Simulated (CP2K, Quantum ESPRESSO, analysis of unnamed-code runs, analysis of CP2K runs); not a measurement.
## Where Al_i (4-fold void) puts its levels in AlN (F-43m) (CP2K)

Question: at which Fermi levels does Al_i (4-fold void) in AlN (F-43m) change its charge? Model: a cell of 64 host atoms with 1 Al put in.

Main program and level: CP2K 2026.2; CP2K Gaussian and plane waves DFT, PBEsol, SR-DZVP basis, GTH potentials; charged supercells in a uniform background, point-charge correction with alignment at far sites; energies and band edges count from a defect-free reference that was run again at each level.

The structure was built from a prototype and need not be the compound's stable phase.

### Step 1. Starting point

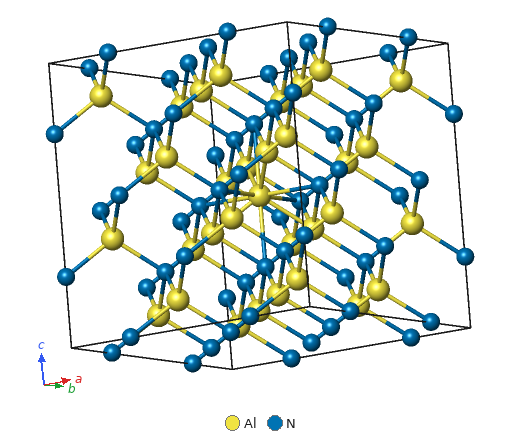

Start, viewed from a free direction; aluminium yellow, nitrogen blue. Some periodic images of atoms are drawn too.

The cell holds 65 atoms: 33 Al and 32 N. Cell: a = 8.760 Å, b = 8.760 Å, c = 8.760 Å, α = 90.0°, β = 90.0°, γ = 90.0°. It derives from AlN (space group F-43m). Nearest the centre at fractional (0.374, 0.625, 0.374): Al65 at 0.00 Å, Al19 at 1.90 Å, Al50 at 1.90 Å, Al28 at 1.90 Å, Al57 at 1.91 Å, N23 at 2.19 Å, N8 at 2.19 Å, N21 at 2.19 Å.

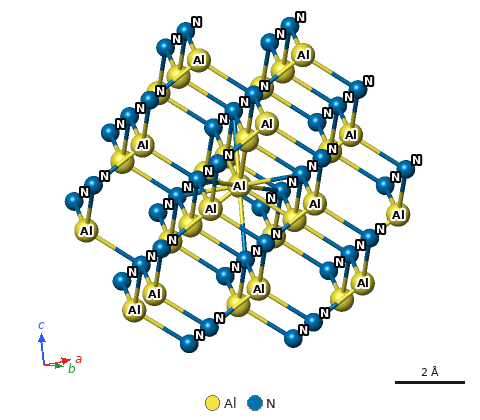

The atoms within 5 Å of the centre.

Screening for the image-charge correction: ε∞ = 4.61, ε0 = 8.37, from a response run on this crystal (DFPT, PBEsol, Quantum ESPRESSO) at that run's own cell.

The cell's shortest repeat is 8.8 Å.

The lattice is that of the generated start and is not relaxed at this level, so the cell is under some stress. The defect cells started from host positions that belonged to a slightly different cell and were relaxed from there (far atoms can keep part of that offset, which is not corrected); the defect-free reference was therefore run again, with its atoms relaxed in this cell from the symmetric sites after random displacements of about 0.02 Å, and all energies, band edges, site potentials and the largest displacements by state count from it. The distances above are those of the first positions.

### Step 2. Band edges

Levels are counted from the valence top, which comes from the defect-free supercell, zone centre alone; the energy of the host comes from the defect-free supercell at the defects' own k-points, so that the host's part of the sampling error cancels.

The reference run again (same program, basis, grids and k-point as the defect cells; input and log not shown here) gives a total energy of -10526.648 eV, 0.130 eV below the mismatched cell, a highest filled level at 5.712 eV and a lowest empty one at 8.847 eV on its own zero.

The gap at this level is 3.14 eV.

Test of the sampling: at the zone centre alone the host's energy lies 16 meV an atom above its value on a dense mesh of the primitive cell, both taken in plane waves, close enough for the relaxations, while formation energies at this sampling may be off by a tenth of an eV or more.

### Step 3. Relaxing each charge state

Each state starts from the atoms near the defect displaced at random, so that no symmetry of the ideal site is imposed. An odd electron count needs spin polarisation, and the total moment is held fixed to keep the state apart from its neighbours in spin. Charge +2 is shown in full.

The input, defect.inp:

```
&GLOBAL
  PROJECT defect
  RUN_TYPE GEO_OPT
  PRINT_LEVEL LOW
&END GLOBAL
&FORCE_EVAL
  METHOD QS
  &DFT
    BASIS_SET_FILE_NAME BASIS_MOLOPT
    POTENTIAL_FILE_NAME GTH_POTENTIALS
    UKS T
    MULTIPLICITY 2
    CHARGE 2
    &MGRID
      CUTOFF 500
      REL_CUTOFF 45
      NGRIDS 5
    &END MGRID
    &QS
      METHOD GPW
      EPS_DEFAULT 1.0E-10
      EXTRAPOLATION USE_PREV_P
    &END QS
    &SCF
      SCF_GUESS ATOMIC
      EPS_SCF 1.0E-5
      MAX_SCF 150
      ADDED_MOS 16 16
      CHOLESKY OFF
      EPS_EIGVAL 1.0E-7
      &DIAGONALIZATION ON
        ALGORITHM STANDARD
      &END DIAGONALIZATION
      &MIXING ON
        METHOD BROYDEN_MIXING
        ALPHA 0.2
        BETA 1.5
        NBUFFER 8
      &END MIXING
      &SMEAR ON
        METHOD FERMI_DIRAC
        ELECTRONIC_TEMPERATURE [K] 116.045
        FIXED_MAGNETIC_MOMENT 1
      &END SMEAR
    &END SCF
    &XC
      &XC_FUNCTIONAL
        &GGA_X_PBE_SOL
        &END GGA_X_PBE_SOL
        &GGA_C_PBE_SOL
        &END GGA_C_PBE_SOL
      &END XC_FUNCTIONAL
    &END XC
    &PRINT
      &KPOINTS ON
      &END KPOINTS
      &MULLIKEN ON
        &EACH
          QS_SCF 0
          GEO_OPT 0
          CELL_OPT 0
          MD 0
        &END EACH
        ADD_LAST NUMERIC
      &END MULLIKEN
      &MO ON
        ENERGIES T
        OCCUPATION_NUMBERS T
        &EACH
          QS_SCF 0
          GEO_OPT 0
          CELL_OPT 0
          MD 0
        &END EACH
        ADD_LAST NUMERIC
      &END MO
      &E_DENSITY_CUBE ON
        STRIDE 2 2 2
        &EACH
          QS_SCF 0
          GEO_OPT 0
          CELL_OPT 0
          MD 0
        &END EACH
        ADD_LAST NUMERIC
      &END E_DENSITY_CUBE
      &V_HARTREE_CUBE ON
        STRIDE 2 2 2
        &EACH
          QS_SCF 0
          GEO_OPT 0
          CELL_OPT 0
          MD 0
        &END EACH
        ADD_LAST NUMERIC
      &END V_HARTREE_CUBE
    &END PRINT
  &END DFT
  &SUBSYS
    &CELL
      A 8.7600000000 0.0000000000 0.0000000000
      B 0.0000000000 8.7600000000 0.0000000000
      C 0.0000000000 0.0000000000 8.7600000000
      PERIODIC XYZ
    &END CELL
    &COORD
      Al  -0.0123153281 -0.0122445625 -0.0125035000
      Al  -0.0124943281 2.1845954375 2.1843825000
      Al  2.2302193545 -0.0332240955 2.1860759729
      Al  2.1845246719 2.1841874375 -0.0128445000
      N   1.0862666719 1.0861634375 3.2828235000
      N   1.0734870773 3.3271188235 1.1056233364
      N   3.2829766719 1.0858094375 1.0859835000
      N   3.2424898614 3.2938877799 3.2554690104
      Al  -0.0125063281 -0.0123435625 4.3815105000
      Al  -0.0127853281 2.1847054375 6.5791465000
      Al  2.1845906719 -0.0130225625 6.5786785000
      Al  2.1995311543 2.1425102779 4.4037543103
      N   1.0861776719 1.0863324375 7.6776725000
      N   1.1319403870 3.2910469218 5.4621097109
      N   3.2830956719 1.0862014375 5.4804475000
      N   3.2834256719 3.2829144375 7.6778485000
      Al  -0.0122123281 4.3813414375 -0.0132485000
      Al  -0.0131767251 6.6291989870 2.1819089068
      Al  2.1445095613 4.4005082518 2.1600966045
      Al  2.1366592249 6.5789055648 -0.0277224136
      N   1.0447913975 5.4962954990 3.3068177039
      N   1.0619350635 7.6338940870 1.0849701135
      N   3.2654828589 5.4909138004 1.0401862529
      N   3.3209480941 7.6548883029 3.2590268522
      Al  0.0059930345 4.3377883876 4.3957715106
      Al  -0.0123853281 6.5788884375 6.5790435000
      Al  2.1419287962 4.3695205428 6.5561521527
      Al  2.1756358895 6.5323415336 4.3971582036
      N   1.0864186719 5.4803764375 7.6776085000
      N   1.0372901957 7.6811549277 5.4916509778
      N   3.3218206786 5.4746314644 5.4491963270
      N   3.2834746719 7.6777274375 7.6778615000
      Al  4.3819116719 -0.0128575625 -0.0126755000
      Al  4.3674017418 2.1464654481 2.2143735047
      Al  6.5785196719 -0.0124405625 2.1845195000
      Al  6.5789826719 2.1850284375 -0.0125595000
      N   5.4801856719 1.0862074375 3.2836225000
      N   5.4625319354 3.3300611478 1.0827023353
      N   7.6777546719 1.0862394375 1.0861255000
      N   7.6776846719 3.2830834375 3.2835285000
      Al  4.3776325176 -0.0204738333 4.3326359381
      Al  4.3821176719 2.1842144375 6.5790185000
      Al  6.5791316719 -0.0130265625 6.5787045000
      Al  6.5786816719 2.1844284375 4.3823195000
      N   5.4809646719 1.0858324375 7.6779755000
      N   5.4513312659 3.3193980459 5.4617733689
      N   7.6779036719 1.0860354375 5.4808035000
      N   7.6778296719 3.2836024375 7.6776135000
      Al  4.3324242787 4.3826874159 -0.0050087647
      Al  4.3450088865 6.6100337805 2.1981209410
      Al  6.6132794516 4.3838834502 2.2209106476
      Al  6.5787566719 6.5784664375 -0.0123865000
      N   5.4643361073 5.5190176054 3.2558096227
      N   5.5118107247 7.6965722054 1.1203633166
      N   7.6780306719 5.4802794375 1.0858085000
      N   7.6771616719 7.6782604375 3.2835565000
      Al  4.4277669881 4.3763305224 4.4007863578
      Al  4.4087513698 6.5439472703 6.5556710938
      Al  6.5791576719 4.3817964375 6.5788595000
      Al  6.5521448603 6.5376682380 4.3892685458
      N   5.4806356719 5.4805164375 7.6777745000
      N   5.4386336238 7.7008241251 5.4649955299
      N   7.6775666719 5.4810924375 5.4806125000
      N   7.6778066719 7.6777634375 7.6780905000
      Al  3.2915913387 5.4920098162 3.3248830411
    &END COORD
    &KIND Al
      BASIS_SET DZVP-MOLOPT-SR-GTH-q3
      POTENTIAL GTH-PBE-q3
    &END KIND
    &KIND N
      BASIS_SET DZVP-MOLOPT-SR-GTH-q5
      POTENTIAL GTH-PBE-q5
    &END KIND
    &PRINT
      &ATOMIC_COORDINATES ON
      &END ATOMIC_COORDINATES
      &CELL ON
      &END CELL
    &END PRINT
  &END SUBSYS
  &PRINT
    &FORCES ON
    &END FORCES
  &END PRINT
&END FORCE_EVAL
&MOTION
  &GEO_OPT
    OPTIMIZER BFGS
    MAX_ITER 80
    MAX_FORCE [eV*angstrom^-1] 0.04
    RMS_FORCE [eV*angstrom^-1] 0.04
    MAX_DR 5.0E-2
    RMS_DR 3.0E-2
  &END GEO_OPT
  &PRINT
    &TRAJECTORY ON
    &END TRAJECTORY
    &CELL ON
    &END CELL
    &FORCES ON
    &END FORCES
    &RESTART OFF
    &END RESTART
    &RESTART_HISTORY OFF
    &END RESTART_HISTORY
  &END PRINT
&END MOTION
```

Run with:

```console
> OMP_NUM_THREADS=1 cp2k.psmp -i defect.inp -o defect.out
```

Numbers of over 12 decimals in the logs are rounded to 6 here.

What it wrote:

```text
CP2K| version string:                                       CP2K version 2026.2
 CP2K| Input file name                                                defect.inp

[...]
GLOBAL| Basis set file name                                        BASIS_MOLOPT
 GLOBAL| Potential file name                                      GTH_POTENTIALS
[...]
GLOBAL| Project name                                                     defect
 GLOBAL| Run type                                                        GEO_OPT
[...]
GLOBAL| Total number of message passing processes                             1
 GLOBAL| Number of threads for this process                                    1
[...]
CELL| Volume [angstrom^3]:                                           672.221376
 CELL| Vector a [angstrom]:       8.760     0.000     0.000   |a| =     8.760000
 CELL| Vector b [angstrom]:       0.000     8.760     0.000   |b| =     8.760000
 CELL| Vector c [angstrom]:       0.000     0.000     8.760   |c| =     8.760000
[...]
Integrated spin density:                                          1.0000000000
  Integrated absolute spin density:                                 1.2387215469

 The sum of alpha and beta density is written in Cube    file format to the file:

 defect-ELECTRON_DENSITY-1_8.cube

 The spin density is written in Cube    file format to the file:

 defect-SPIN_DENSITY-1_8.cube

 !-----------------------------------------------------------------------------!
                     Mulliken Population Analysis

 #  Atom  Element  Kind  Atomic population (alpha,beta) Net charge  Spin moment
       1     Al       1         1.134281     1.092878     0.772842     0.041403
       2     Al       1         1.166184     1.109568     0.724249     0.056616
       3     Al       1         1.151656     1.102172     0.746172     0.049484
[...]
64     N        2         2.821995     2.842702    -0.664697    -0.020706
      65     Al       1         1.132960     1.087223     0.779817     0.045737
 # Total charge and spin      129.000000   128.000000     2.000000     1.000000

 !-----------------------------------------------------------------------------!

 ENERGY| Total FORCE_EVAL ( QS ) energy [hartree]           -389.276571
[key lines of the parts left out:]
Fermi energy:                                                 0.319455
Total energy (extrapolated to T->0):                       -389.276571
```

It took 38 min on 1 thread of Arm Neoverse V2, shared host; peak memory 2.1 GiB.

The trajectory file begins after the first move, so step 0 below is not the start; the moves count from the displaced start. The last entry is the final structure solved once more.

Relaxation path:

```csv
step,energy less that of the first step (eV)
0,0.0000
1,-1.0726
2,-1.1574
3,-1.1792
4,-1.1864
5,-1.1888
6,-1.1896
7,-1.1901
8,-1.1893
```

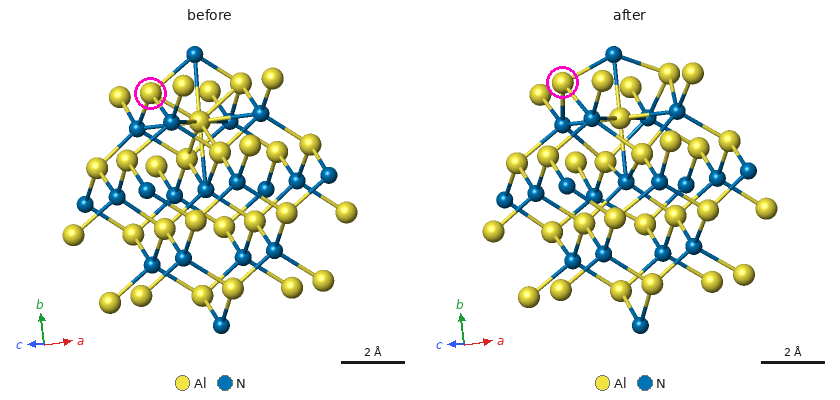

Before and after: the atoms that start within 5 Å of the centre. Al28, which moves most, is ringed if it is among them.

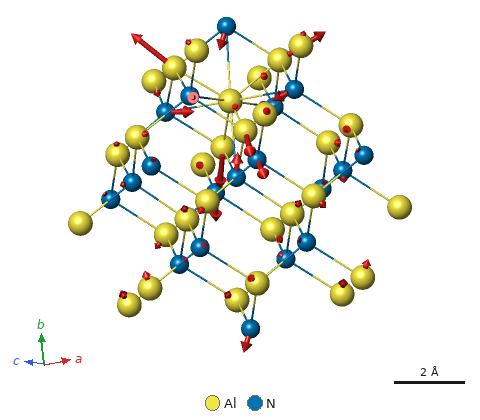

Displacements in the relaxation near the centre, exaggerated; the longest in the cell stands for 0.34 Å.

The atoms that moved most (Å):

```csv
atom,dx,dy,dz,length
Al28,-0.181,0.226,0.173,0.338
Al50,0.220,0.158,-0.199,0.336
Al19,-0.152,-0.211,-0.163,0.307
Al57,0.141,-0.188,0.172,0.291
N46,0.128,-0.142,0.120,0.226
N6,-0.090,-0.150,-0.119,0.212
N23,0.016,-0.015,0.187,0.188
N21,0.179,-0.021,-0.023,0.182
```

Neighbours of Al65 at the end:

```csv
atom,distance (Å)
N23,2.054
N53,2.055
N8,2.055
N24,2.059
N21,2.060
N31,2.060
Al50,2.228
Al57,2.228
Al19,2.229
Al28,2.231
```

Energies on the run's own zero. States near gap, by row:

```csv
spin,k,band,energy (eV),filled by count
up,0,125,5.595,1
up,0,126,5.927,1
up,0,127,5.928,1
up,0,128,5.929,1
up,0,129,8.631,1
up,0,130,8.943,0
up,0,131,8.944,0
up,0,132,9.687,0
up,0,133,11.27,0
down,0,124,5.594,1
down,0,125,5.595,1
down,0,126,5.928,1
down,0,127,5.929,1
down,0,128,5.93,1
down,0,129,8.921,0
down,0,130,8.979,0
down,0,131,8.98,0
down,0,132,9.755,0
```

The states that were run, at the zone centre alone, on 1 thread of Arm Neoverse V2, shared host:

```csv
charge,moment (μB),outcome,structures computed,largest displacement of a host atom from its site (Å),lowest empty less highest filled level (eV),time
+1,0,converged,10,0.34,0.24,18 min
+3,0,converged,9,0.33,2.90,16 min
+2,1,converged,9,0.34,0.29,38 min
0,1,not converged,-,-,-,39 min
```

Against the host's sites the lattice moves most at charge +1 (0.34 Å); the smallest move among the states is 0.33 Å.

### Step 4. Corrections and levels

A charged cell interacts with its images and the background. The point-charge term, screened by the static dielectric constant, takes that out, and the potential far from the defect is aligned with the host's. Chemical potentials: Al (fcc) and N (N2 molecule), run alike.

By state, in eV; the first energy still holds the atoms taken out or put in:

```csv
charge,moment (μB),"energy over the host, electrons at the valence top",point-charge term,potential shift at far sites,its spread,correction
+1,0,-51.589,0.279,0.184,0.099,0.463
+2,1,-54.684,1.114,0.113,0.089,1.341
+3,0,-57.709,2.507,0.042,0.098,2.634
```

Potentials at atomic sites for charge +1, some of the atoms; distances and the model charge refer to the site on which the defect was built:

```csv
atom,distance from that site (Å),potential less the host's (eV),point-charge model (eV)
N23,2.053,-0.424,-0.305
Al19,2.230,-1.024,-0.239
Al3,3.628,0.281,0.009
Al12,3.635,0.284,0.009
N14,3.793,0.494,0.039
Al17,4.843,0.299,0.097
Al35,4.849,0.297,0.097
N29,4.883,0.236,0.069
N5,4.887,0.230,0.069
Al1,5.709,0.544,0.137
N39,6.569,0.175,0.136
```

Over the charge states the far sites scatter by a standard deviation of up to 0.10 eV about the model once its mean shift is taken off, which is the uncertainty of the alignment.

Limit set by the element alone; other compounds of these elements are not counted. Chemical potentials from the elements' reference states: Al 0.00 eV, N -2.95 eV. Formation energies (Al-rich), with the Fermi level at the valence top and at the conduction bottom (gap 3.14 eV):

```csv
charge,at valence top (eV),at conduction bottom (eV),correction included (eV)
+3,1.23,10.64,2.63
+2,2.97,9.24,1.34
+1,5.18,8.32,0.46
```

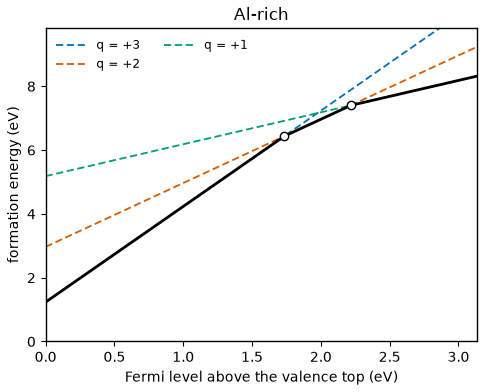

Formation energy against Fermi level; the thick line follows the lowest charge state and circles mark the transition levels.

Limit set by the element alone; other compounds of these elements are not counted. Chemical potentials from the elements' reference states: N 0.00 eV, Al -2.95 eV. Formation energies (N-rich), with the Fermi level at the valence top and at the conduction bottom (gap 3.14 eV):

```csv
charge,at valence top (eV),at conduction bottom (eV),correction included (eV)
+3,4.19,13.59,2.63
+2,5.92,12.19,1.34
+1,8.14,11.27,0.46
```

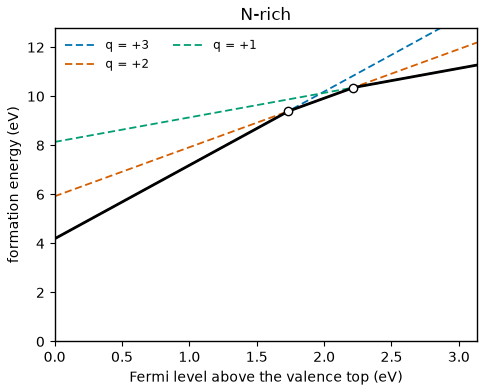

Formation energy against Fermi level; the thick line follows the lowest charge state and circles mark the transition levels.

So at this level: (+3/+2) at 1.73 eV (3.03 without the correction) and (+2/+1) at 2.22 eV (3.09 without the correction), in a gap of 3.14 eV. Before or after the correction (+3/+2) and (+2/+1) lie near a band edge or past it: the carrier may then sit in a band, where the correction doesn't apply, so these need not be levels of a bound state. At charge +2, 45 % of the majority spin lies within 4 Å of the centre, against 52 % for an even spread, which points to a carrier spread as in a band; the levels next to it are then no levels of a bound state. At the zone centre alone a defect band is sampled at one point, which in cells of this size can move these levels by tenths of an eV or more.

The charge transition levels (eV, zero at the valence-band top of the host):

```csv
,conduction bottom,valence top
Al_i (4-fold void),3.14,0.00
```

```csv
,level,energy (eV)
Al_i (4-fold void),(+3/+2),1.73
Al_i (4-fold void),(+2/+1),2.22
```

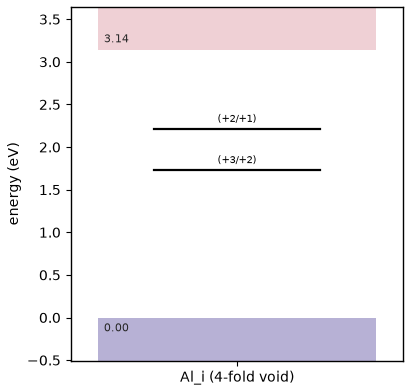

Charge transition levels. Shaded: valence and conduction bands.

### Step 5. What came out

```json
{
  "gap of the host (CP2K, PBEsol)": "3.14 eV",
  "level (plus 3/plus 2), CP2K, PBEsol, SR-DZVP, Γ": "1.73 eV above the valence top, near a band edge before or after the correction",
  "level (plus 2/plus 1), CP2K, PBEsol, SR-DZVP, Γ": "2.22 eV above the valence top, near a band edge before or after the correction"
}
```

**Reading.** At the level trusted most (CP2K, PBEsol, SR-DZVP, Γ) the charge changes at 1.73 eV (+3/+2) and 2.22 eV (+2/+1) above the valence top, in a gap of 3.14 eV. Without the point-charge correction (+3/+2) and (+2/+1) would lie near a band edge or past it, so the depth rests on a correction that holds for a bound carrier alone. At charge +2, 45 % of the majority spin on the atoms lies within 4 Å of the centre, against 52 % for an even spread over the atoms of the kind that holds most of it, so that carrier is spread as in a band, and the levels next to it are no levels of a bound state. Charge 0 was not obtained at that level, so the range of the outermost state is not bounded on that side. Of the charges placed (+1, +2 and +3), the lowest changes at 1.73 eV (+3/+2) and 2.22 eV (+2/+1) above the valence top, in a gap of 3.14 eV. Runs with CP2K Gaussian and plane waves DFT, HSE06, UZH-DZVP basis, GTH potentials, ADMM dz (one or more hit the time limit) were made too; they are left aside, since no levels on a mended reference were formed for them. Not obtained: charge 0 with moment 1 μB (not converged). Only the charges +1, +2 and +3 were placed; others may be stable too. What this leaves open: sampling at the zone centre alone can move energies of charged and open-shell states by tenths of an eV or more in cells of this size; the images are only 8.8 Å apart; PBEsol makes the gap too small and tends to spread out bound carriers; where a gas molecule sets a chemical potential or the host's formation energy, its binding is uncorrected.

[Logs are printed without paths, hosts, clocks, repeated set-up lines and the standing remarks that a program may print on its own settings, such as how far it seeks lower states.]

[Hosts, paths, dates, database ids (printed as entryN), source tags and the programs' standing remarks are cut or masked in the printed files.]

[For some hosts the program warned that the k-mesh of the response run may be too coarse for force constants and the static dielectric constant; such warnings are not shown here.]

[Charge tables in the logs are Mulliken or Hirshfeld populations, whose sizes and signs can differ; where basis functions stand at a vacancy, SIESTA counts their charge against the missing atom's valence.]

[In relaxation paths of CP2K, step 0 can be the structure after the first move, since the trajectory file begins there, and the last row can be the final structure solved once more.]

[This study's Quantum ESPRESSO runs used version 7.5.]
